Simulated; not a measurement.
# Nuclear frequencies near an F vacancy holding one electron in ScF₃

ENDOR finds the frequencies at which the nuclei near an unpaired electron change their orientation. For an F vacancy holding one electron in ScF₃ at 331.8 mT they were computed as |ν ± A/2| from the Larmor frequencies ν and the hyperfine couplings A of density-functional theory, with the field along the principal axes of each nucleus in turn. A dotted line marks the bare Larmor frequency where the scale includes it. Not all nuclei near the centre are drawn. The functional is PBE. Atoms that lie as near to a neighbouring centre as to this one are left out.

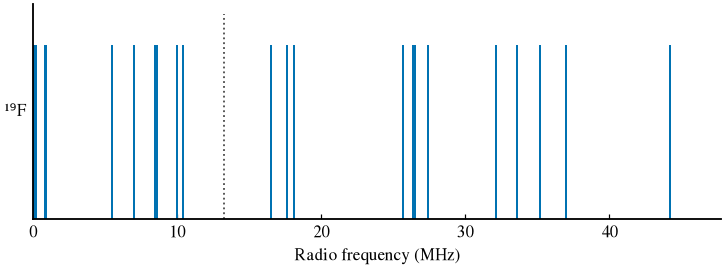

For ¹⁹F the nuclear Larmor frequency at this field is 13.30 MHz. The most strongly coupled one drawn (61.9 MHz along its principal axis of largest coupling) gives lines at 17.65 and 44.25 MHz, which lie on both sides of half the coupling and differ by twice the Larmor frequency.

Wall times in the study that this comes from, which may hold more runs than are used here (Sc8F23, 31 atoms), on shared hosts:

| program | run | level | k-mesh | cutoff | hardware | wall time |
| --- | --- | --- | --- | --- | --- | --- |
| unnamed code | relaxation of atoms and fields at the nuclei | PBE, spin-polarised | 1×1×1 | 420 eV | 4 threads of Arm Neoverse V1 | 17 s |
| unnamed code | SCF and fields at the nuclei | PBE, spin-polarised | 2×2×2 | 420 eV | 4 threads of Arm Neoverse V1 | 31 s |
| unnamed code | SCF and fields at the nuclei | PBEsol, spin-polarised | 2×2×2 | 420 eV | 4 threads of Arm Neoverse V1 | 25 s |
| unnamed code | SCF and fields at the nuclei | PBE0, spin-polarised | 1×1×1 | 420 eV | 4 threads of Arm Neoverse V1 | 56 s |
